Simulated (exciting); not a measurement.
# X-ray absorption near the F K edge of KZnF₃ from the Bethe–Salpeter equation

KZnF₃, cubic, space group Pm3̄m (No. 221), with a = 4.050 Å. The absorbing F atom has two Zn at 2.02 Å as nearest neighbours. The F K edge comes from the Bethe–Salpeter equation on PBE bands in exciting, an all-electron program, with 29 empty bands on 4 × 4 × 4 k-points and a Lorentzian half width of 0.45 eV. The curves differ in how much of the interaction between the excited electron and the core hole they keep.

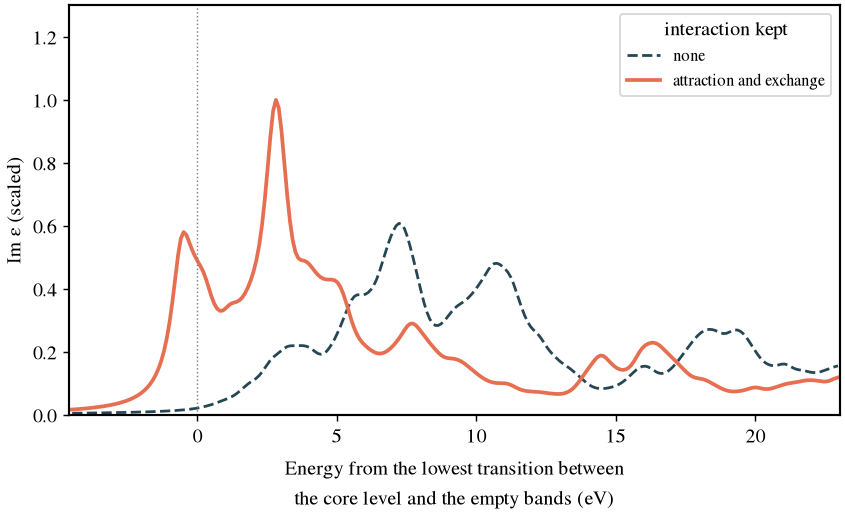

In the range drawn the curve without any interaction is highest at 7.3 eV, the one with the full interaction at 2.8 eV. Of the absorption drawn, the part below 3 eV rises from 6 to 38 %: the attraction between the electron and the hole moves weight down. The maximum at −0.5 eV lies under the onset: there the electron is bound to the core hole. On 64 k-points such energies aren't converged. Leaving out the exchange part of the interaction changes the curve by at most 4 % of its height. With 64 k-points the small features at higher energy aren't all real.

Unless a measurement is named, the values are calculated.

Wall times in the study that this comes from, which may hold more runs than are used here (exciting, PBE, LAPW, KZnF3, 5 atoms, k-mesh 4×4×4), on shared hosts:

| run | empty bands | hardware | runs | wall time |
| --- | --- | --- | --- | --- |
| SCF | – | 2 MPI ranks of Arm Neoverse V2 | 2 | 78 to 81 s each |
| core-level BSE | 29 | 2 MPI ranks of Arm Neoverse V2 | 1 | 28 min |
| independent-particle core spectrum, from stored matrix elements | 29 | 2 threads of Arm Neoverse V2 | 1 | 1.5 s |
| core-level BSE without exchange, from stored matrix elements | 29 | 2 threads of Arm Neoverse V2 | 1 | 45 s |

Each time is that of one step. Some steps read the files of earlier runs, which need not all be listed here.
